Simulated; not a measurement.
# Atoms in ScCl₃

ScCl₃ in the trigonal space group R3̄; a = 6.361 Å and c = 18.881 Å. Cell and atoms were relaxed with PBEsol.

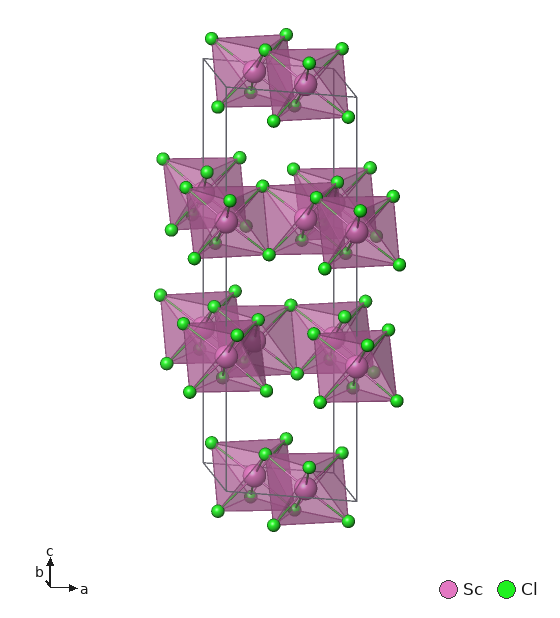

The Sc atoms sit inside the shaded polyhedra. The frame is the conventional cell. Atoms beyond the cell are drawn where they complete the neighbours of those inside.

Around each Sc lie six Cl, at the corners of an octahedron, 2.48 Å away. The ScCl₆ octahedra share edges with one another. Each Cl is bound to two Sc. The bonds drawn link the atoms into layers; none run from one layer to the next.

The conventional cell holds 6 formula units in 661.6 Å³, which makes a density of 2.28 g/cm³. The run says nothing on whether this crystal structure is the stable one.

Measured cost: 94 s on 1 thread of Arm Neoverse V1, shared host (cell relaxation, PBEsol, ScCl3, 8 atoms, k-mesh 5×5×5, cutoff 420 eV).
